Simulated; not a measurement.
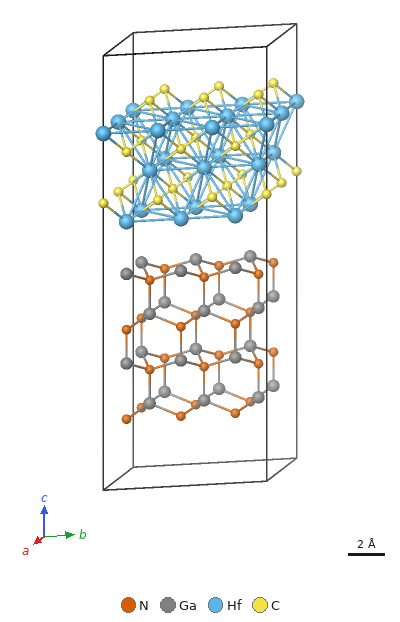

Fig. 1: The input geometry (ball-and-stick view of the 2 × 3 repeat of the cell, with the vacuum cut short, seen slightly off an axis). An atom can appear more than once, as a periodic image.

Run report: Hf$_{3}$Ga$_{4}$C$_{3}$N$_{4}$, geometry relaxation (part 1 of 3)

System: Hf$_{3}$Ga$_{4}$C$_{3}$N$_{4}$ (interface cell, 14 atoms in the cell).
Method: DFT PBEsol, scalar-relativistic, plane waves, PAW, no spin polarisation.

The structure derives from an entry of the Crystallography Open Database. It belongs to a series of runs on one base structure; here: film shifted by (0, 0) in the plane.

### Input file
```yaml
crystal:
  lattice:
    - [3.1825784893, 0.0, 0.0]
    - [-1.5912892447, 2.7561938213, 0.0]
    - [0.0, 0.0, 33.1809418955]
  atoms:
    - { symbol: "N", position: [0.6666666667, 0.3333333333, 0.2260333665] }
    - { symbol: Ga, position: [0.3333333333, 0.6666666667, 0.2453161363] }
    - { symbol: "N", position: [0.3333333333, 0.6666666667, 0.3041719874] }
    - { symbol: Ga, position: [0.6666666667, 0.3333333333, 0.3234547571] }
    - { symbol: "N", position: [0.6666666667, 0.3333333333, 0.3823106082] }
    - { symbol: Ga, position: [0.3333333333, 0.6666666667, 0.401593378] }
    - { symbol: "N", position: [0.3333333333, 0.6666666667, 0.4604492291] }
    - { symbol: Ga, position: [0.6666666667, 0.3333333333, 0.4797319988] }
    - { symbol: Hf, position: [0.6666666667, 0.3333333333, 0.5710494789] }
    - { symbol: C, position: [0.9999858823, 1.41177e-05, 0.6116329098] }
    - { symbol: Hf, position: [0.3333050979, 0.6666949021, 0.6522163407] }
    - { symbol: C, position: [0.6666243135, 0.3333756865, 0.6927997717] }
    - { symbol: Hf, position: [0.9999435291, 5.64709e-05, 0.7333832026] }
    - { symbol: C, position: [0.3332627447, 0.6667372553, 0.7739666335] }
basis:
  ecutwfc: 420
kpoints:
  mp_grid: { grid: [12, 12, 1] }
hamiltonian:
  xc: pbesol
scf:
  occupations: { method: gaussian, width: 0.1 }
output:
  forces: true
  eigenvalues: true
  populations: true
  write_density: true
  write_potential: true
  elf: true
  volumetric_format: npy
relax:
  adjacent_minimum: "off"
  f_tol: 0.03
  max_steps: 70
efield:
  axis: 3
  dipole_correction: true
  ramp_width: 0.04
```

Hardware: 4 threads of Intel Xeon (Granite Rapids), 32 GiB of memory available, shared host.

Command:
```bash
dft run input.yaml --threads 4 --pin off --max-ram 10240MiB --backend cpu --events-out ev --progress --plain --runs-dir out
```

### Log
```
Engine: dft, x86_64-unknown-linux-gnu
Pseudopotentials: kind: paw
Pseudopotential: N, paw, valence charge 5, recommended cutoff 420 eV (normal), N.paw
Pseudopotential: Ga, paw, valence charge 13, recommended cutoff 420 eV (normal), Ga.paw
Pseudopotential: Hf, paw, valence charge 26, recommended cutoff 420 eV (normal), Hf.paw
Pseudopotential: C, paw, valence charge 4, recommended cutoff 420 eV (normal), C.paw
Functional definition: PBEsol
  exchange = pbesol_x
  correlation = pbesol_c
Crystal: 14 atoms, lattice volume = 291.057 Å³
Basis set: ecut = 420 eV, 5727 PW (Γ), exchange–correlation on 48×48×450 points (8 copies of the dense FFT grid, shifted against one another)
Bands: 98, of which v1, the nominal top of the filled ones, is band 81 counted from 1 (80 counted from 0)
Symmetry: 2 space group operations
Space group: Cm (ITA 8), of the structure as read, at distance tolerance 6.6e-5 Å
k-points: 43 of 144 (time reversal used)
Non-local potential: N, projectors of the file, l = 0: 2, l = 1: 2, l = 2: 1
Non-local potential: Ga, projectors of the file, l = 0: 2, l = 1: 2, l = 2: 3, l = 3: 1
Non-local potential: Hf, projectors of the file, l = 0: 3, l = 1: 2, l = 2: 2, l = 3: 3
Non-local potential: C, projectors of the file, l = 0: 2, l = 1: 2, l = 2: 1
PAW form: soft (Blöchl's): semilocal exchange-correlation on the pseudo side does not see the compensation charge
PAW frozen core: N, regenerated for the run's functional, and the local potential with it (the file was generated under x = pbe(κ = 0.804, μ = 0.2195149727645171), c = pbe(β = 0.06672455060314922))
PAW frozen core: Ga, regenerated for the run's functional, and the local potential with it (the file was generated under x = pbe(κ = 0.804, μ = 0.2195149727645171), c = pbe(β = 0.06672455060314922))
PAW frozen core: Hf, regenerated for the run's functional, and the local potential with it (the file was generated under x = pbe(κ = 0.804, μ = 0.2195149727645171), c = pbe(β = 0.06672455060314922))
PAW frozen core: C, regenerated for the run's functional, and the local potential with it (the file was generated under x = pbe(κ = 0.804, μ = 0.2195149727645171), c = pbe(β = 0.06672455060314922))
PAW one-centre angular grid: N, 110 points (default); XC on 64 Gauss nodes
PAW one-centre angular grid: Ga, 590 points (default); XC on 64 Gauss nodes
PAW one-centre angular grid: Hf, 590 points (default); XC on 64 Gauss nodes
PAW one-centre angular grid: C, 110 points (default); XC on 64 Gauss nodes
Initial density: superposition of atomic densities (neutral atoms: chi_scale 0, normalization atom), corrected by the library's trained network
Initial wavefunctions: pseudopotential atomic-orbital guess
Functional: x = pbesol(κ = 0.804, μ = 0.12345679012345678), c = pbesol(β = 0.046)
SCF iter   1: F=—  HF=-64023.033070 eV  |F-HF|=—  |Δ(HF+E_count)|=         —  Δρ=4.50e-2  dr2=1.56e2  ethr=1.77e-3  p=0.059 e·Å  D=3.65e-2 V/Å  ΔV_dip=-1.21 eV  dr2_dipole=1.82e2  V_vac-E_F(+/−)=6.30/7.52 eV  ⟨swp⟩=6.7  Hψ=16463  notcnv=0  defer=212
efield: sawtooth ramp at fractional position 0.9800 (placed from the atoms, in the widest stretch of the axis that holds none; the zero of the levels goes with the place), width 0.0400; the density the first Hamiltonian is built on has a dipole p = 0.059 e·Å; the dipole correction subtracts the counter field D = 3.65e-2 V/Å, which shifts the + side's vacuum level by -1.21 eV against the − side's; the planar-averaged density in the ramp window peaks in size at 7.9e-5 e/Å³
preconditioner: auto → LDOS  [metal: Δε(μ)=0.024 eV  Ē_g=16.088 eV  σ=0.100 eV  W_gap=0.14  n_scr=92 (ndim 8)  ℏωp=27.2 eV  f_vac=0.384  D(μ)=12.65/eV (n_scr^D=130)  β→1.0]
SCF iter   2: F=—  HF=-64022.488368 eV  |F-HF|=—  |Δ(HF+E_count)|=   5.45e-1  Δρ=2.50e-2  dr2=2.27e1  ethr=1.77e-3  p=0.048 e·Å  D=2.99e-2 V/Å  ΔV_dip=-0.99 eV  dr2_dipole=2.26e1  V_vac-E_F(+/−)=6.54/7.54 eV  ⟨swp⟩=2.4  Hψ=6192  notcnv=0  defer=390
SCF iter   3: F=—  HF=-64022.271333 eV  |F-HF|=—  |Δ(HF+E_count)|=   2.17e-1  Δρ=1.00e-2  dr2=5.07e0  ethr=1.77e-3  p=0.038 e·Å  D=2.36e-2 V/Å  ΔV_dip=-0.78 eV  dr2_dipole=5.04e0  V_vac-E_F(+/−)=6.73/7.51 eV  ⟨swp⟩=2.0  Hψ=4800  notcnv=0  defer=388
SCF iter   4: F=—  HF=-64022.267753 eV  |F-HF|=—  |Δ(HF+E_count)|=   3.58e-3  Δρ=2.48e-3  dr2=4.86e-2  ethr=1.77e-3  p=0.034 e·Å  D=2.10e-2 V/Å  ΔV_dip=-0.70 eV  dr2_dipole=1.88e-5  V_vac-E_F(+/−)=6.86/7.55 eV  ⟨swp⟩=1.3  Hψ=4302  notcnv=0  defer=388
SCF iter   5: F=—  HF=-64022.273225 eV  |F-HF|=—  |Δ(HF+E_count)|=   5.47e-3  Δρ=2.43e-3  dr2=1.04e-1  ethr=3.00e-5  p=0.033 e·Å  D=2.03e-2 V/Å  ΔV_dip=-0.68 eV  dr2_dipole=8.29e-2  V_vac-E_F(+/−)=6.89/7.56 eV  ⟨swp⟩=2.0  Hψ=5092  notcnv=0  defer=391
SCF iter   6: F=—  HF=-64022.272407 eV  |F-HF|=—  |Δ(HF+E_count)|=   8.19e-4  Δρ=1.35e-3  dr2=1.46e-2  ethr=3.00e-5  p=0.032 e·Å  D=2.00e-2 V/Å  ΔV_dip=-0.66 eV  dr2_dipole=2.62e-3  V_vac-E_F(+/−)=6.92/7.58 eV  ⟨swp⟩=1.7  Hψ=3839  notcnv=0  defer=391
SCF iter   7: F=—  HF=-64022.272245 eV  |F-HF|=—  |Δ(HF+E_count)|=   1.62e-4  Δρ=1.34e-3  dr2=2.32e-2  ethr=8.99e-6  p=0.032 e·Å  D=1.97e-2 V/Å  ΔV_dip=-0.65 eV  dr2_dipole=1.82e-2  V_vac-E_F(+/−)=6.93/7.58 eV  ⟨swp⟩=1.4  Hψ=3885  notcnv=0  defer=391
SCF iter   8: F=—  HF=-64022.271942 eV  |F-HF|=—  |Δ(HF+E_count)|=   3.03e-4  Δρ=7.13e-4  dr2=3.28e-3  ethr=8.99e-6  p=0.031 e·Å  D=1.96e-2 V/Å  ΔV_dip=-0.65 eV  dr2_dipole=1.06e-3  V_vac-E_F(+/−)=6.94/7.59 eV  ⟨swp⟩=2.0  Hψ=4028  notcnv=0  defer=391
SCF iter   9: F=—  HF=-64022.271968 eV  |F-HF|=—  |Δ(HF+E_count)|=   2.57e-5  Δρ=3.42e-4  dr2=8.08e-4  ethr=2.02e-6  p=0.031 e·Å  D=1.95e-2 V/Å  ΔV_dip=-0.65 eV  dr2_dipole=2.25e-5  V_vac-E_F(+/−)=6.93/7.58 eV  ⟨swp⟩=2.0  Hψ=4387  notcnv=0  defer=391
SCF iter  10: F=—  HF=-64022.271983 eV  |F-HF|=—  |Δ(HF+E_count)|=   1.53e-5  Δρ=1.59e-4  dr2=3.06e-4  ethr=4.99e-7  p=0.031 e·Å  D=1.95e-2 V/Å  ΔV_dip=-0.65 eV  dr2_dipole=1.62e-4  V_vac-E_F(+/−)=6.93/7.57 eV  ⟨swp⟩=2.0  Hψ=6166  notcnv=0  defer=385
SCF iter  11: F=—  HF=-64022.271970 eV  |F-HF|=—  |Δ(HF+E_count)|=   1.31e-5  Δρ=7.69e-5  dr2=8.72e-5  ethr=1.89e-7  p=0.031 e·Å  D=1.94e-2 V/Å  ΔV_dip=-0.64 eV  dr2_dipole=3.70e-5  V_vac-E_F(+/−)=6.92/7.57 eV  ⟨swp⟩=2.0  Hψ=5654  notcnv=0  defer=385
SCF iter  12: F=-64022.271956 eV  HF=-64022.271967 eV  |F-HF|=1.20e-5  |Δ(HF+E_count)|=   2.65e-6  Δρ=4.72e-5  dr2=1.54e-5  ethr=1.39e-8  p=0.031 e·Å  D=1.93e-2 V/Å  ΔV_dip=-0.64 eV  dr2_dipole=2.06e-6  V_vac-E_F(+/−)=6.92/7.56 eV  ⟨swp⟩=24.7  Hψ=54730  notcnv=0
SCF 1 converged in 12 iterations: F = -64022.271956 eV  dr2 = 1.54e-5
  greatest PAW one-centre occupation: 0.998 electrons in one spin orbital (limit 2), on the Hf atom at site 8 (counted from 0), in its partial waves of l = 0
relax step   1: F+E_penalty+E_count = -64022.27195551 eV  Δ(F+E_penalty+E_count) = +0.000e0 eV  max|allowed force component| = 1.860e0 eV/Å  Δτ_max = 0.0000 Å  (12 SCF iters, dr2 threshold 2.25e-5 eV, accepted)
Initial density: handed on by an earlier stage of this run
Initial wavefunctions: those handed on with the density
SCF iter   1: F=—  HF=-64022.782911 eV  |F-HF|=—  |Δ(HF+E_count)|=         —  Δρ=1.98e-2  dr2=2.29e1  ethr=3.10e-3  p=0.031 e·Å  D=1.93e-2 V/Å  ΔV_dip=-0.64 eV  dr2_dipole=2.15e1  V_vac-E_F(+/−)=7.02/7.66 eV  ⟨swp⟩=4.0  Hψ=9372  notcnv=0  defer=57
efield: sawtooth ramp at fractional position 0.9800 (handed on by an earlier solve), width 0.0400; the density the first Hamiltonian is built on has a dipole p = 0.031 e·Å; the dipole correction subtracts the counter field D = 1.93e-2 V/Å, which shifts the + side's vacuum level by -0.64 eV against the − side's; the planar-averaged density in the ramp window peaks in size at 5.4e-6 e/Å³
preconditioner: auto → LDOS  [metal: Δε(μ)=0.005 eV  Ē_g=16.198 eV  σ=0.100 eV  W_gap=0.03  n_scr=92 (ndim 8)  ℏωp=27.2 eV  f_vac=0.387  D(μ)=14.11/eV (n_scr^D=144)  β→1.0]
SCF iter   2: F=—  HF=-64022.580165 eV  |F-HF|=—  |Δ(HF+E_count)|=   2.03e-1  Δρ=7.89e-3  dr2=1.43e0  ethr=3.10e-3  p=0.017 e·Å  D=1.09e-2 V/Å  ΔV_dip=-0.36 eV  dr2_dipole=2.42e-3  V_vac-E_F(+/−)=7.01/7.38 eV  ⟨swp⟩=2.0  Hψ=5099  notcnv=0  defer=426
SCF iter   3: F=—  HF=-64022.549296 eV  |F-HF|=—  |Δ(HF+E_count)|=   3.09e-2  Δρ=2.74e-3  dr2=1.63e-1  ethr=8.80e-4  p=0.017 e·Å  D=1.08e-2 V/Å  ΔV_dip=-0.36 eV  dr2_dipole=1.38e-1  V_vac-E_F(+/−)=7.02/7.38 eV  ⟨swp⟩=2.0  Hψ=4535  notcnv=0  defer=435
SCF iter   4: F=—  HF=-64022.545735 eV  |F-HF|=—  |Δ(HF+E_count)|=   3.56e-3  Δρ=1.85e-3  dr2=7.53e-2  ethr=1.00e-4  p=0.017 e·Å  D=1.04e-2 V/Å  ΔV_dip=-0.34 eV  dr2_dipole=7.55e-2  V_vac-E_F(+/−)=6.99/7.34 eV  ⟨swp⟩=2.0  Hψ=6729  notcnv=0  defer=437
SCF iter   5: F=—  HF=-64022.545202 eV  |F-HF|=—  |Δ(HF+E_count)|=   5.34e-4  Δρ=1.50e-3  dr2=5.94e-2  ethr=4.65e-5  p=0.015 e·Å  D=9.25e-3 V/Å  ΔV_dip=-0.31 eV  dr2_dipole=5.85e-2  V_vac-E_F(+/−)=6.97/7.28 eV  ⟨swp⟩=2.0  Hψ=4519  notcnv=0  defer=437
SCF iter   6: F=—  HF=-64022.544829 eV  |F-HF|=—  |Δ(HF+E_count)|=   3.73e-4  Δρ=5.62e-4  dr2=3.65e-3  ethr=3.67e-5  p=0.013 e·Å  D=8.14e-3 V/Å  ΔV_dip=-0.27 eV  dr2_dipole=8.92e-4  V_vac-E_F(+/−)=6.96/7.23 eV  ⟨swp⟩=1.0  Hψ=3752  notcnv=0  defer=437
SCF iter   7: F=—  HF=-64022.544833 eV  |F-HF|=—  |Δ(HF+E_count)|=   4.43e-6  Δρ=3.95e-4  dr2=4.71e-3  ethr=2.25e-6  p=0.013 e·Å  D=7.81e-3 V/Å  ΔV_dip=-0.26 eV  dr2_dipole=2.41e-3  V_vac-E_F(+/−)=6.95/7.21 eV  ⟨swp⟩=2.0  Hψ=5199  notcnv=0  defer=433
SCF iter   8: F=—  HF=-64022.544847 eV  |F-HF|=—  |Δ(HF+E_count)|=   1.44e-5  Δρ=3.84e-4  dr2=7.58e-4  ethr=2.25e-6  p=0.012 e·Å  D=7.22e-3 V/Å  ΔV_dip=-0.24 eV  dr2_dipole=2.03e-4  V_vac-E_F(+/−)=6.95/7.19 eV  ⟨swp⟩=1.1  Hψ=3805  notcnv=0  defer=433
SCF iter   9: F=—  HF=-64022.544832 eV  |F-HF|=—  |Δ(HF+E_count)|=   1.49e-5  Δρ=3.42e-4  dr2=1.12e-3  ethr=4.68e-7  p=0.011 e·Å  D=6.93e-3 V/Å  ΔV_dip=-0.23 eV  dr2_dipole=6.97e-4  V_vac-E_F(+/−)=6.95/7.18 eV  ⟨swp⟩=2.0  Hψ=4996  notcnv=0  defer=433
SCF iter  10: F=—  HF=-64022.544822 eV  |F-HF|=—  |Δ(HF+E_count)|=   1.07e-5  Δρ=2.29e-4  dr2=4.67e-4  ethr=4.68e-7  p=0.011 e·Å  D=6.76e-3 V/Å  ΔV_dip=-0.22 eV  dr2_dipole=1.36e-4  V_vac-E_F(+/−)=6.95/7.17 eV  ⟨swp⟩=1.8  Hψ=4316  notcnv=0  defer=433
SCF iter  11: F=—  HF=-64022.544836 eV  |F-HF|=—  |Δ(HF+E_count)|=   1.46e-5  Δρ=1.38e-4  dr2=2.89e-4  ethr=2.89e-7  p=0.011 e·Å  D=6.77e-3 V/Å  ΔV_dip=-0.22 eV  dr2_dipole=1.49e-4  V_vac-E_F(+/−)=6.95/7.17 eV  ⟨swp⟩=2.0  Hψ=4568  notcnv=0  defer=433
SCF iter  12: F=-64022.544775 eV  HF=-64022.544847 eV  |F-HF|=7.20e-5  |Δ(HF+E_count)|=   1.02e-5  Δρ=5.66e-5  dr2=4.96e-5  ethr=6.17e-8  p=0.011 e·Å  D=6.92e-3 V/Å  ΔV_dip=-0.23 eV  dr2_dipole=2.72e-5  V_vac-E_F(+/−)=6.95/7.18 eV  ⟨swp⟩=23.6  Hψ=53835  notcnv=0
SCF 2 converged in 12 iterations: F = -64022.544775 eV  dr2 = 4.96e-5
  Residual-converged pass: ⟨swp⟩=1.1  Hψ=4390  notcnv=0  max |occ|·‖R‖ = 7.0e-9 eV (tolerance 1.0e-8 eV)  dr2=4.96e-5  dr2_onsite=9.96e-7  max |Δocc| = 1.0e-10
relax step   2: F+E_penalty+E_count = -64022.54477454 eV  Δ(F+E_penalty+E_count) = -2.728e-1 eV  max|allowed force component| = 1.390e0 eV/Å  Δτ_max = 0.1938 Å  (12 SCF iters, dr2 threshold 1.00e-4 eV, accepted)
[... from here on the SCF iterations and repeated set-up lines of each step are left out, up to the last step ...]
SCF 3 converged in 12 iterations: F = -64022.653638 eV  dr2 = 1.38e-5
relax step   3: F+E_penalty+E_count = -64022.65363844 eV  Δ(F+E_penalty+E_count) = -1.089e-1 eV  max|allowed force component| = 5.983e-1 eV/Å  Δτ_max = 0.1949 Å  (12 SCF iters, dr2 threshold 1.00e-4 eV, accepted)
SCF 4 converged in 9 iterations: F = -64022.737992 eV  dr2 = 2.42e-5
relax step   4: F+E_penalty+E_count = -64022.73799238 eV  Δ(F+E_penalty+E_count) = -8.435e-2 eV  max|allowed force component| = 3.617e-1 eV/Å  Δτ_max = 0.1445 Å  (9 SCF iters, dr2 threshold 6.63e-5 eV, accepted)
SCF 5 converged in 8 iterations: F = -64022.750222 eV  dr2 = 9.15e-6
relax step   5: F+E_penalty+E_count = -64022.75022219 eV  Δ(F+E_penalty+E_count) = -1.223e-2 eV  max|allowed force component| = 1.987e-1 eV/Å  Δτ_max = 0.0524 Å  (8 SCF iters, dr2 threshold 2.42e-5 eV, accepted)
SCF 6 converged in 11 iterations: F = -64022.833923 eV  dr2 = 1.18e-5
relax step   6: F+E_penalty+E_count = -64022.83392260 eV  Δ(F+E_penalty+E_count) = -8.370e-2 eV  max|allowed force component| = 6.344e-1 eV/Å  Δτ_max = 0.1987 Å  (11 SCF iters, dr2 threshold 1.19e-5 eV, accepted)
SCF 7 converged in 9 iterations: F = -64023.048109 eV  dr2 = 4.55e-5
relax step   7: F+E_penalty+E_count = -64023.04810900 eV  Δ(F+E_penalty+E_count) = -2.142e-1 eV  max|allowed force component| = 6.573e-1 eV/Å  Δτ_max = 0.2000 Å  (9 SCF iters, dr2 threshold 1.00e-4 eV, accepted)
SCF 8 converged in 10 iterations: F = -64023.272951 eV  dr2 = 4.82e-5
relax step   8: F+E_penalty+E_count = -64023.27295105 eV  Δ(F+E_penalty+E_count) = -2.248e-1 eV  max|allowed force component| = 7.897e-1 eV/Å  Δτ_max = 0.1943 Å  (10 SCF iters, dr2 threshold 1.00e-4 eV, accepted)
SCF 9 converged in 10 iterations: F = -64023.507597 eV  dr2 = 6.93e-5
relax step   9: F+E_penalty+E_count = -64023.50759663 eV  Δ(F+E_penalty+E_count) = -2.346e-1 eV  max|allowed force component| = 3.068e-1 eV/Å  Δτ_max = 0.1947 Å  (10 SCF iters, dr2 threshold 1.00e-4 eV, accepted)
SCF 10 converged in 13 iterations: F = -64023.693623 eV  dr2 = 4.60e-6
relax step  10: F+E_penalty+E_count = -64023.69362317 eV  Δ(F+E_penalty+E_count) = -1.860e-1 eV  max|allowed force component| = 2.519e-1 eV/Å  Δτ_max = 0.1944 Å  (13 SCF iters, dr2 threshold 1.42e-5 eV, accepted)
SCF 11 converged in 13 iterations: F = -64023.814034 eV  dr2 = 2.37e-6
relax step  11: F+E_penalty+E_count = -64023.81403393 eV  Δ(F+E_penalty+E_count) = -1.204e-1 eV  max|allowed force component| = 8.314e-2 eV/Å  Δτ_max = 0.2000 Å  (13 SCF iters, dr2 threshold 9.58e-6 eV, accepted)
SCF 12 converged in 16 iterations: F = -64023.846134 eV  dr2 = 9.03e-8
relax step  12: F+E_penalty+E_count = -64023.84613353 eV  Δ(F+E_penalty+E_count) = -3.210e-2 eV  max|allowed force component| = 2.772e-1 eV/Å  Δτ_max = 0.1726 Å  (16 SCF iters, accepted)
SCF 13 converged in 11 iterations: F = -64023.852769 eV  dr2 = 2.39e-6
relax step  13: F+E_penalty+E_count = -64023.85276867 eV  Δ(F+E_penalty+E_count) = -6.635e-3 eV  max|allowed force component| = 1.330e-1 eV/Å  Δτ_max = 0.0704 Å  (11 SCF iters, dr2 threshold 8.37e-6 eV, accepted)
SCF 14 converged in 15 iterations: F = -64023.846480 eV  dr2 = 1.40e-8
relax step  14: F+E_penalty+E_count = -64023.84648024 eV  Δ(F+E_penalty+E_count) = +6.288e-3 eV  max|allowed force component| = 2.191e-1 eV/Å  Δτ_max = 0.0346 Å  (15 SCF iters, dr2 threshold 4.07e-6 eV, rejected (line search))
```

Timing: the PBEsol relaxation behind this (14 atoms in its input) took 7.6 min of wall time on 4 threads of Intel Xeon 6975P-C (Granite Rapids). The machine was shared, and the program was a development build.
